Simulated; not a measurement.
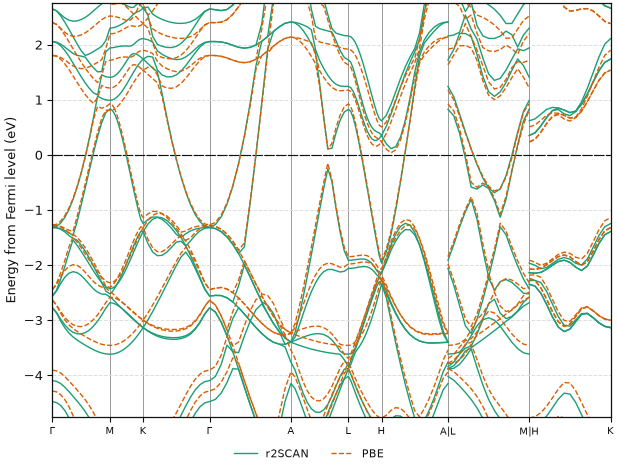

Band structures of MoW$_{2}$, space group P-3m1, 3 atoms in the cell, by two methods on the same cell. Each is counted from its own Fermi level.

**What changes from one method to the other?**

Both give a metal. The 5 bands that come within 1 eV of the Fermi level differ by 0.13 eV on average and by 0.31 eV at most (between Γ and A).

Settings. r2SCAN: DFT r2SCAN, scalar-relativistic, plane waves, PAW, no spin polarisation, 12×12×16 k mesh, 500 eV cutoff, Gaussian smearing of 0.1 eV. PBE: DFT PBE, scalar-relativistic, plane waves, PAW, no spin polarisation, 12×12×16 k mesh, 420 eV cutoff, Gaussian smearing of 0.1 eV.

The structure is an invented one, so it need not be a known or stable phase. Spin-orbit coupling is left out, which matters for W.

Wall times with 3 atoms in the input: PBE single point, 1.8 min; r2SCAN single point, 1.9 min. They ran on one thread of Intel Xeon at 2.7 GHz. Each time covers all that its run computed. The hosts were shared, so the times are rough. The program was a development build.
